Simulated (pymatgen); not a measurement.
# MgTi₂S₄ seen with X-rays and with neutrons

MgTi₂S₄, trigonal, space group P3̄m1 (No. 164); a = 3.428 Å and c = 12.807 Å (computed by DFT). The two patterns below are simulations from the same structure, for Cu Kα radiation (1.5418 Å) and neutrons of 1.5402 Å (without magnetic scattering). The axis d doesn’t depend on the wavelength, so lines of the same planes stand at the same place.

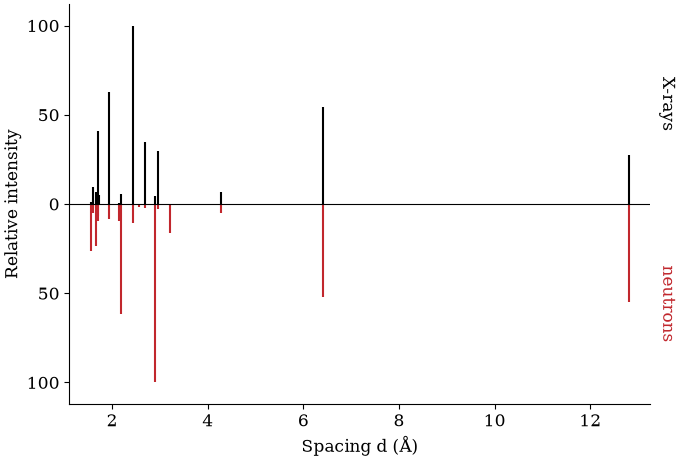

In the range that both cover, (103) (d = 2.437 Å) is the strongest line with X-rays and (101) (d = 2.892 Å) with neutrons. (101) goes from 5 % with X-rays to 100 % with neutrons. (103) goes from 100 % with X-rays to 10 % with neutrons. X-rays scatter from electrons, so Ti with 22 of them outweighs Mg with 12, and the atoms' scattering falls off towards small d. Neutrons scatter from nuclei, without such a fall-off, and with scattering lengths that have nothing to do with the number of electrons: −3.4 fm for Ti, 2.8 fm for S and 5.4 fm for Mg. The negative sign of Ti means a phase opposite to that of the other nuclei. Both patterns are scaled to their strongest line in the range shown; lines under about 0.5 % are missing. Whether MgTi₂S₄ takes this structure at room conditions isn't tested here.

What the underlying runs cost (pymatgen, MgTi2S4), all on 1 thread of Arm Neoverse V1, shared host:

| run | wall time |
| --- | --- |
| X-ray powder pattern | 1.4 s |
| neutron powder pattern | 1.4 s |
